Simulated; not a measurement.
# Atomic motion in the optical modes of BaMn₂As₂

BaMn₂As₂, tetragonal, space group I4/mmm (No. 139), with a = 4.003 Å and c = 13.022 Å. Drawn are two of the zone-centre modes. The arrows give direction and relative size of each atom's displacement. Modes computed with PBEsol by linear response (a plane-wave cutoff of 420 eV and 16 × 16 × 16 k-points), at the computed lattice constants.

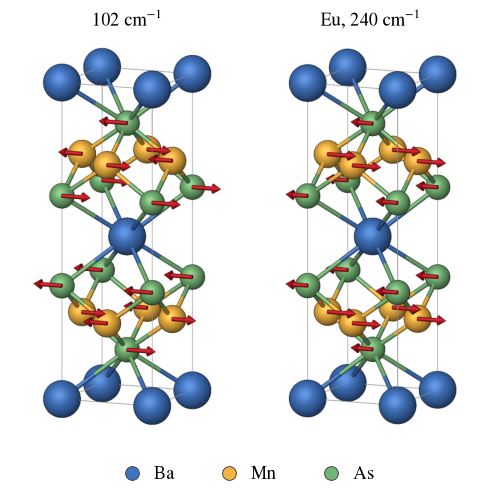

The mode at 102 cm⁻¹ is twofold, so the motion can also point elsewhere; in it only Mn and As atoms move. The Eu mode at 240 cm⁻¹ is twofold, so the motion can also point elsewhere; in it Mn has 55 % of the kinetic energy.

The run is spin-polarised and antiferromagnetic; other magnetic orders weren't compared here.

Cost of the run (DFPT phonons, PBEsol, spin-polarised, BaMn2As2, 5 atoms, k-mesh 16×16×16, cutoff 420 eV): 63 s of wall time on 1 × NVIDIA GB200 (shared by up to 2 runs) with 16 threads of Arm Neoverse V2, shared host.
